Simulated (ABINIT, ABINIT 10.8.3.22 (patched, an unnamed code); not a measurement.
# A GW run on NaCl (Fm-3m) in ABINIT, with inputs changed

A base run on NaCl (Fm-3m), then changed inputs.

Main program and level: ABINIT 10.8.3.22 (patched build); PBE and many-body steps on it, plane waves.

The database entry behind the starting cell differs from later determinations by our own check (an axis about 0.4 % short against later determinations), so it need not match the best structure at ambient conditions.

## Step 1: Starting point

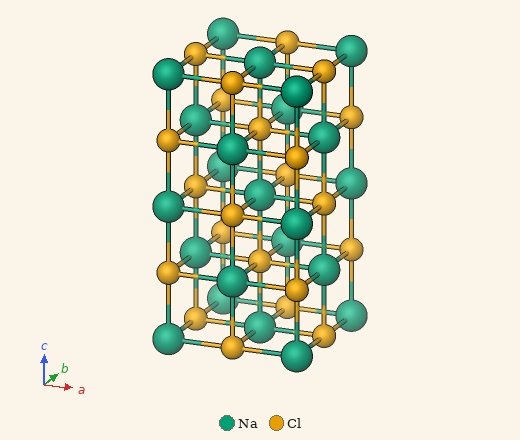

The cell as given, from a free direction (sodium teal, chlorine orange). 1×1×2 cells are drawn. This picture shows the conventional cell, with its axes. Some periodic images of atoms are drawn too.

The cell and positions come from the Crystallography Open Database and are kept as given unless a step says otherwise.

## Step 2: Screening, 4×4×4 mesh, 37 bands, screening to 114.3 eV

This step: ABINIT 10.8.3.22 (patched build); RPA screening on PBE, plane waves, norm-conserving pseudopotentials.

The RPA dielectric matrix is built and inverted for each q.

File run.abi:

```
acell 3*1.0 Angstrom
rprim 
  0.000000000000 2.810000000000 2.810000000000
  2.810000000000 0.000000000000 2.810000000000
  2.810000000000 2.810000000000 0.000000000000
ntypat 2
znucl 11 17
natom 2
typat 1 2
xred 
  0.000000000000 0.000000000000 0.000000000000
  0.500000000000 0.500000000000 0.500000000000
pp_dirpath "pseudos"
pseudos "Na.upf, Cl.upf"
ecut 38
ngkpt 4 4 4
nshiftk 1
shiftk 0 0 0
kptopt 1
chksymbreak 0
istwfk *1
occopt 1
irdwfk 1
optdriver 3
nband 37
ecuteps 4.2
inclvkb 2
awtr 1
symchi 1
indata_prefix "in"
outdata_prefix "out"
tmpdata_prefix "tmp"
```

Started as:

```bash
abinit run.abi > log
```

The program printed:

```text
.Version 10.8.3.22 of ABINIT. v10.8.2 released Aug 2026.

 Symmetries : space group Fm -3 m (#225); Bravais cF (face-center cubic)
[... echo of the input left out ...]
== DATASET  1 ==================================================================
-   mpi_nproc: 1, omp_nthreads: -1 (-1 if OMP is not activated)

--- !DatasetInfo
iteration_state: {dtset: 1, }
dimensions: {natom: 2, nkpt: 8, mband: 37, nsppol: 1, nspinor: 1, nspden: 1, mpw: 3383, }
cutoff_energies: {ecut:  38.0, pawecutdg:  -1.0, }
electrons: {nelect:   1.60000000E+01, charge:   0.00000000E+00, occopt:   1.00000000E+00, tsmear:   1.00000000E-02, }

 SCREENING: Calculation of the susceptibility and dielectric matrices

 Based on a program developped by R.W. Godby, V. Olevano, G. Onida, and L. Reining.
 Incorporated in ABINIT by V. Olevano, G.-M. Rignanese, and M. Torrent.
.Using double precision arithmetic ; gwpc =  8

[... cell and pseudopotentials left out ...]
--------------------------------------------------------------------------------

 ==== K-mesh for the wavefunctions ====
 Number of points in the irreducible wedge :     8
[... list of points left out ...]
 Together with 48 symmetry operations and time-reversal symmetry
 yields    64 points in the full Brillouin Zone.

 ==== Q-mesh for the screening function ====
 Number of points in the irreducible wedge :     8
[... list of points left out ...]
 Together with 48 symmetry operations and time-reversal symmetry
 yields    64 points in the full Brillouin Zone.

 setmesh: FFT mesh size selected  =    27x   27x   27
          total number of points  =        19683

 vcoul_init : cutoff-mode = AUXILIARY_FUNCTION
 q-points for optical limit:   1
     1)      0.000010    0.000020    0.000030

- screening: taking advantage of time-reversal symmetry
- Maximum band index for partially occupied states nbvw = 8
- Remaining bands to be divided among processors   nbcw = 29
- Number of bands treated by each node ~29

 Number of electrons calculated from density =   16.0000; Expected =   16.0000
 average of density, n =  0.053429
 r_s =    1.6471
 omega_plasma =   22.2968 [eV]

 calculating chi0 at frequencies [eV] :
  1    0.000000E+00    0.000000E+00
  2    0.000000E+00    2.229681E+01

--------------------------------------------------------------------------------
  q-point number  1        q = ( 0.000000, 0.000000, 0.000000) [r.l.u.]
--------------------------------------------------------------------------------
[... chi0 elements left out ...]
 For q-point:  0.000010 0.000020 0.000030
  dielectric constant =   2.3604
  dielectric constant without local fields =   2.7744

  Average fulfillment of the sum rule on Im[epsilon] for q-point    1 :     35.73  [%]
[... wings left out ...]
  q-point number  2        q = ( 0.250000, 0.000000, 0.000000) [r.l.u.]
--------------------------------------------------------------------------------
[... chi0 elements left out ...]
  Average fulfillment of the sum rule on Im[epsilon] for q-point    2 :     49.23  [%]

 [... 6 further q-points ...]
```

Wall time 11 s (1 MPI rank of Intel Xeon Platinum 8375C at 2.90GHz (Ice Lake), shared host); peak memory 0.19 GiB.

Numbers from this step:

- ε∞ with local fields, on this mesh, along the program's q direction: 2.360
- the same without local fields: 2.774
- plasma frequency: 22.30 eV
- plane waves in the screening matrix: 113

Local fields lower ε∞ by 15 %. On a Γ-centred mesh this coarse the value itself is usually too large, while a short band sum pulls it down.

## Step 3: Base

The self-energy is evaluated for the states that the input lists, and the levels follow from it, in one-shot runs by the linearised quasiparticle equation.

This step: G0W0 on PBE, plane waves, norm-conserving pseudopotentials.

run.abi, as its differences from that of step 2:

```diff
@@ -23,8 +23,15 @@
 irdwfk 1
-optdriver 3
+optdriver 4
 nband 37
+gwcalctyp 0
+ecutsigx 38
+symsigma 1
+nkptgw 1
+kptgw 
+  0.0000000000 0.0000000000 0.0000000000
+bdgw 
+  6 12
 ecuteps 4.2
-inclvkb 2
-awtr 1
-symchi 1
+irdscr 1
+ppmodel 1
 indata_prefix "in"
```

Started as:

```bash
abinit run.abi > log
```

The program printed:

```text
.Version 10.8.3.22 of ABINIT. v10.8.2 released Aug 2026.

 Symmetries : space group Fm -3 m (#225); Bravais cF (face-center cubic)
[... echo of the input left out ...]
== DATASET  1 ==================================================================
-   mpi_nproc: 1, omp_nthreads: -1 (-1 if OMP is not activated)

--- !DatasetInfo
iteration_state: {dtset: 1, }
dimensions: {natom: 2, nkpt: 8, mband: 37, nsppol: 1, nspinor: 1, nspden: 1, mpw: 3383, }
cutoff_energies: {ecut:  38.0, pawecutdg:  -1.0, }
electrons: {nelect:   1.60000000E+01, charge:   0.00000000E+00, occopt:   1.00000000E+00, tsmear:   1.00000000E-02, }

 SIGMA: Calculation of the GW corrections

 Based on a program developped by R.W. Godby, V. Olevano, G. Onida, and L. Reining.
 Incorporated in ABINIT by V. Olevano, G.-M. Rignanese, and M. Torrent.
.Using double precision arithmetic ; gwpc =  8

[... cell and pseudopotentials left out ...]
--------------------------------------------------------------------------------

 ==== K-mesh for the wavefunctions ====
 Number of points in the irreducible wedge :     8
[... list of points left out ...]
 Together with 48 symmetry operations and time-reversal symmetry
 yields    64 points in the full Brillouin Zone.

 ==== Q-mesh for screening function ====
 Number of points in the irreducible wedge :     8
[... list of points left out ...]
 Together with 48 symmetry operations and time-reversal symmetry
 yields    64 points in the full Brillouin Zone.

 vcoul_init : cutoff-mode = AUXILIARY_FUNCTION
 q-points for optical limit:   1
     1)      0.000010    0.000020    0.000030
 setmesh: FFT mesh size selected  =    45x   45x   45
          total number of points  =        91125

 Number of electrons calculated from density =   16.0000; Expected =   16.0000
 average of density, n =  0.053429
 r_s =    1.6471
 omega_plasma =   22.2968 [eV]

 === KS Band Gaps ===
  >>>> For spin  1
   Minimum direct gap =   5.1497 [eV], located at k-point      :   0.0000  0.0000  0.0000
   Fundamental gap    =   5.1497 [eV], Top of valence bands at :   0.0000  0.0000  0.0000
                                       Bottom of conduction at :   0.0000  0.0000  0.0000
 SIGMA fundamental parameters:
 PLASMON POLE MODEL  1
 number of plane-waves for SigmaX                 3383
 number of plane-waves for SigmaC and W            113
 number of plane-waves for wavefunctions          3383
 number of bands                                    37
 number of independent spin polarizations            1
 number of spinorial components                      1
 number of k-points in IBZ                           8
 number of q-points in IBZ                           8
 number of symmetry operations                      48
 number of k-points in BZ                           64
 number of q-points in BZ                           64
 number of frequencies for dSigma/dE                 9
 frequency step for dSigma/dE [eV]                0.25
 number of omega for Sigma on real axis              0
 max omega for Sigma on real axis  [eV]           0.00
 zcut for avoiding poles [eV]                     0.10

 EPSILON^-1 parameters (SCR file):
 dimension of the eps^-1 matrix on file            113
 dimension of the eps^-1 matrix used               113
 number of plane-waves for wavefunctions          3383
 number of bands                                    37
 number of q-points in IBZ                           8
 number of frequencies                               2
 number of real frequencies                          1
 number of imag frequencies                          1

 matrix elements of self-energy operator (all in [eV])

 Perturbative Calculation

--- !SelfEnergy_ee
iteration_state: {dtset: 1, }
kpoint     : [   0.000,    0.000,    0.000, ]
spin       : 1
KS_gap     :    5.150
QP_gap     :    7.917
Delta_QP_KS:    2.767
data: !SigmaeeData |
     Band     E0 <VxcDFT>   SigX SigC(E0)      Z dSigC/dE  Sig(E)    E-E0       E
        6  -0.539 -14.493 -18.927   2.387   0.816  -0.226 -16.163  -1.669  -2.208
        7  -0.539 -14.493 -18.927   2.387   0.816  -0.226 -16.163  -1.669  -2.208
        8  -0.539 -14.493 -18.927   2.387   0.816  -0.226 -16.163  -1.669  -2.208
        9   4.611  -8.178  -4.163  -2.748   0.867  -0.154  -7.080   1.098   5.709
       10  10.523  -8.376  -3.599  -2.834   0.860  -0.163  -6.706   1.671  12.194
       11  10.523  -8.376  -3.599  -2.834   0.860  -0.163  -6.706   1.671  12.194
       12  10.523  -8.376  -3.599  -2.834   0.860  -0.163  -6.706   1.671  12.194

== END DATASET(S) ==============================================================
================================================================================

 -outvars: echo values of variables after computation  --------
           etotal      0.0000000000E+00
            nband          37
             nkpt           8
          spgroup         225
 [... the other variables as echoed above ...]

 Calculation completed.
```

Run time: 3.9 s. Hardware: 1 MPI rank; peak memory 0.23 GiB.

This step gave:

| Quantity | Value |
| --- | --- |
| G0W0 gap on the points computed | 7.917 eV |
| starting gap on the mesh | 5.150 eV |
| k of the valence top | 0, 0, 0 |
| k of the conduction bottom | 0, 0, 0 |
| Z at the valence top | 0.816 |
| Z at the conduction bottom | 0.867 |
| least direct G0W0 gap on the computed points | 7.917 eV |

The gap on the mesh goes from 5.15 eV to 7.92 eV, a correction of +2.77 eV.

## Step 4: Broadening of the poles

run.abi, as its differences from that of step 3:

```diff
@@ -36,2 +36,3 @@
 ppmodel 1
+zcut 0.5 eV
 indata_prefix "in"
```

Started as:

```bash
abinit run.abi > log
```

The program printed:

```text
.Version 10.8.3.22 of ABINIT. v10.8.2 released Aug 2026.

 Symmetries : space group Fm -3 m (#225); Bravais cF (face-center cubic)
[... echo of the input left out ...]
== DATASET  1 ==================================================================
-   mpi_nproc: 1, omp_nthreads: -1 (-1 if OMP is not activated)

--- !DatasetInfo
iteration_state: {dtset: 1, }
dimensions: {natom: 2, nkpt: 8, mband: 37, nsppol: 1, nspinor: 1, nspden: 1, mpw: 3383, }
cutoff_energies: {ecut:  38.0, pawecutdg:  -1.0, }
electrons: {nelect:   1.60000000E+01, charge:   0.00000000E+00, occopt:   1.00000000E+00, tsmear:   1.00000000E-02, }

 SIGMA: Calculation of the GW corrections

 Based on a program developped by R.W. Godby, V. Olevano, G. Onida, and L. Reining.
 Incorporated in ABINIT by V. Olevano, G.-M. Rignanese, and M. Torrent.
.Using double precision arithmetic ; gwpc =  8

[... cell and pseudopotentials left out ...]
--------------------------------------------------------------------------------

 ==== K-mesh for the wavefunctions ====
 Number of points in the irreducible wedge :     8
[... list of points left out ...]
 Together with 48 symmetry operations and time-reversal symmetry
 yields    64 points in the full Brillouin Zone.

 ==== Q-mesh for screening function ====
 Number of points in the irreducible wedge :     8
[... list of points left out ...]
 Together with 48 symmetry operations and time-reversal symmetry
 yields    64 points in the full Brillouin Zone.

 vcoul_init : cutoff-mode = AUXILIARY_FUNCTION
 q-points for optical limit:   1
     1)      0.000010    0.000020    0.000030
 setmesh: FFT mesh size selected  =    45x   45x   45
          total number of points  =        91125

 Number of electrons calculated from density =   16.0000; Expected =   16.0000
[...]
number of q-points in BZ                           64
 number of frequencies for dSigma/dE                 9
 frequency step for dSigma/dE [eV]                0.25
 number of omega for Sigma on real axis              0
 max omega for Sigma on real axis  [eV]           0.00
 zcut for avoiding poles [eV]                     0.50

 EPSILON^-1 parameters (SCR file):
 dimension of the eps^-1 matrix on file            113
 dimension of the eps^-1 matrix used               113
 number of plane-waves for wavefunctions          3383
 number of bands                                    37
 number of q-points in IBZ                           8
 number of frequencies                               2
 number of real frequencies                          1
 number of imag frequencies                          1

 matrix elements of self-energy operator (all in [eV])

 Perturbative Calculation

--- !SelfEnergy_ee
iteration_state: {dtset: 1, }
kpoint     : [   0.000,    0.000,    0.000, ]
spin       : 1
KS_gap     :    5.150
QP_gap     :    7.917
Delta_QP_KS:    2.767
data: !SigmaeeData |
     Band     E0 <VxcDFT>   SigX SigC(E0)      Z dSigC/dE  Sig(E)    E-E0       E
        6  -0.539 -14.493 -18.927   2.387   0.816  -0.226 -16.162  -1.669  -2.208
        7  -0.539 -14.493 -18.927   2.387   0.816  -0.226 -16.162  -1.669  -2.208
        8  -0.539 -14.493 -18.927   2.387   0.816  -0.226 -16.162  -1.669  -2.208
        9   4.611  -8.178  -4.163  -2.748   0.867  -0.154  -7.080   1.098   5.709
       10  10.523  -8.376  -3.599  -2.833   0.860  -0.162  -6.704   1.672  12.196
       11  10.523  -8.376  -3.599  -2.833   0.860  -0.162  -6.704   1.672  12.196
       12  10.523  -8.376  -3.599  -2.833   0.860  -0.162  -6.704   1.672  12.196

== END DATASET(S) ==============================================================
================================================================================

 -outvars: echo values of variables after computation  --------
           etotal      0.0000000000E+00
            nband          37
             nkpt           8
          spgroup         225
 [... the other variables as echoed above ...]

 Calculation completed.
```

It took 4 s on 1 MPI rank; peak memory 0.23 GiB.

Numbers from this step:

```yaml
g0w0_gap_on_the_points_computed: 7.917 eV
starting_gap_on_the_mesh: 5.150 eV
k_of_the_valence_top: 0, 0, 0
k_of_the_conduction_bottom: 0, 0, 0
z_at_the_valence_top: 0.816
z_at_the_conduction_bottom: 0.867
least_direct_g0w0_gap_on_the_computed_points: 7.917 eV
```

Against G0W0 in ABINIT (4×4×4 mesh, 37 bands, screening to 114.3 eV, Godby-Needs plasmon pole), the gap moves by +0.000 eV.

## Step 5: Another k mesh than the file's

run.abi, as its differences from that of step 4:

```diff
@@ -15,3 +15,3 @@
 ecut 38
-ngkpt 4 4 4
+ngkpt 5 5 5
 nshiftk 1
@@ -36,3 +36,2 @@
 ppmodel 1
-zcut 0.5 eV
 indata_prefix "in"
```

Started as:

```bash
abinit run.abi > log
```

The program printed:

```text
.Version 10.8.3.22 of ABINIT. v10.8.2 released Aug 2026.

 Symmetries : space group Fm -3 m (#225); Bravais cF (face-center cubic)
================================================================================
 Values of the parameters that define the memory need of the present run
     intxc =       0    ionmov =       0      iscf =       7    lmnmax =       6
     lnmax =       6     mgfft =      45  mpssoang =       3    mqgrid =    3001
     natom =       2  nloc_mem =       1    nspden =       1   nspinor =       1
    nsppol =       1      nsym =      48    n1xccc =    2501    ntypat =       2
    occopt =       1   xclevel =       2
-    mband =          37        mffmem =           1         mkmem =          10
       mpw =        3383          nfft =       91125          nkpt =          10
================================================================================
  Rough estimation (10% accuracy) of disk space for files :
================================================================================

--------------------------------------------------------------------------------
------------- Echo of variables that govern the present computation ------------
--------------------------------------------------------------------------------
 -outvars: echo values of preprocessed input variables --------
            acell      1.8897261259E+00  1.8897261259E+00  1.8897261259E+00 Bohr

             bdgw           6      12
      chksymbreak           0
             ecut      3.80000000E+01 Hartree
          ecuteps      4.20000000E+00 Hartree
         ecutsigx      3.80000000E+01 Hartree
          ecutwfn      3.80000000E+01 Hartree
-          fftalg         112
           irdscr           1
           irdwfk           1

              ixc     -101130
[...]
SIGMA: Calculation of the GW corrections

 Based on a program developped by R.W. Godby, V. Olevano, G. Onida, and L. Reining.
 Incorporated in ABINIT by V. Olevano, G.-M. Rignanese, and M. Torrent.
.Using double precision arithmetic ; gwpc =  8

 Real(R)+Recip(G) space primitive vectors, cartesian coordinates (Bohr,Bohr^-1):
 R(1)=  0.0000000  5.3101304  5.3101304  G(1)= -0.0941596  0.0941596  0.0941596
 R(2)=  5.3101304  0.0000000  5.3101304  G(2)=  0.0941596 -0.0941596  0.0941596
 R(3)=  5.3101304  5.3101304  0.0000000  G(3)=  0.0941596  0.0941596 -0.0941596
 Unit cell volume ucvol=  2.9946465E+02 bohr^3
 Angles (23,13,12)=  6.00000000E+01  6.00000000E+01  6.00000000E+01 degrees

--- Pseudopotential description ------------------------------------------------
- Na Generated using ONCVPSP code by D. R. Hamann
- 11.00000   9.00000  171031                  znucl, zion, pspdat
12 -101130 1 -1 1992                          pspcod,pspxc,lmax,lloc,mmax
     nproj     2     2     0
  pspatm : epsatm=    9.36084378
         --- l  ekb(1:nproj) -->
[...]
pspatm: atomic psp has been read  and splines computed

- Cl Generated using ONCVPSP code by D. R. Hamann
- 17.00000   7.00000  171031                  znucl, zion, pspdat
12 -101130 2 -1 1028                          pspcod,pspxc,lmax,lloc,mmax
     nproj     2     2     2
  pspatm : epsatm=    9.12776517
         --- l  ekb(1:nproj) -->
[...]
1    3.821713    1.107519
             2   -2.938609   -0.805455
 pspatm: atomic psp has been read  and splines computed

   2.95817743E+02                                ecore*ucvol(ha*bohr**3)
--------------------------------------------------------------------------------

--- !ERROR
message: |
    Cannot continue, basic dimensions/parameters reported in the header do not agree with input file.
    Check consistency between the content of the WFK external file and the input file.

--- from the log ---
Cannot continue, basic dimensions/parameters reported in the header do not agree with input file.
    Check consistency between the content of the WFK external file and the input file.
```

Run time: 1.2 s. Hardware: 1 MPI rank; peak memory 0.05 GiB.

The run stopped with an error after 1.2 s.

The program's words: Cannot continue, basic dimensions/parameters reported in the header do not agree with input file. Check consistency between the content of the WFK external file and the input file.

The fault put into this input: another k mesh than the file's.

## Step 6: Side by side

Times are wall times on 1 MPI rank of Intel Xeon Platinum 8375C at 2.90GHz (Ice Lake), shared host, good to a factor of about two. A run's time includes the screening step that it read.

```
                    run   mesh  bands  screening cutoff (eV)  DFT gap (eV)  gap on the mesh (eV)  direct (eV)  ε∞ used  time
                   base  4×4×4     37                  114.3         5.150                 7.917        7.917     2.36  15 s
broadening of the poles  4×4×4     37                  114.3         5.150                 7.917        7.917     2.36  15 s
```

## Step 7: Outcome

| Quantity | Value |
| --- | --- |
| base | 7.917 eV |
| broadening of the poles | 7.917 eV |
| known limits | not at the basis limit; coarse k mesh |

**Reading.** Broadening of the poles: no change against base (keys changed: zcut). Bands and cutoff are finite, so the gap is not at the basis limit. The miss can reach some tenths of an eV and take either sign; the mesh is an error of its own. In the G0W0 runs levels were corrected at 1 k point alone, so a gap called «on the mesh» is the least over those, and an edge elsewhere would be missed. The 4×4×4 mesh is coarse for this cell, which bears on the long-range parts of exchange and screening.

[Paths, hosts, dates, memory and timing lines, banners, echoed tables and standing remarks are left out of the program output.]

[Logs are printed without paths, hosts, clocks, repeated set-up lines and the standing remarks that a program may print on its own settings, such as how far it seeks lower states.]

[Runs of the session that timed out or met a known fault of the program may be left out.]

[Hosts, paths, dates, database ids (printed as entryN), source tags and the programs' standing remarks are cut or masked in the printed files.]

[G0W0 gaps are taken among the corrected bands and points alone; a level outside them can change the order at an edge.]

[Where the unnamed code stands beside ABINIT at settings called matched, ABINIT's density can come from a denser mesh and the files from another edition; pairs whose starting gaps differed by over 0.03 eV were left out, so agreement reads better than it is.]
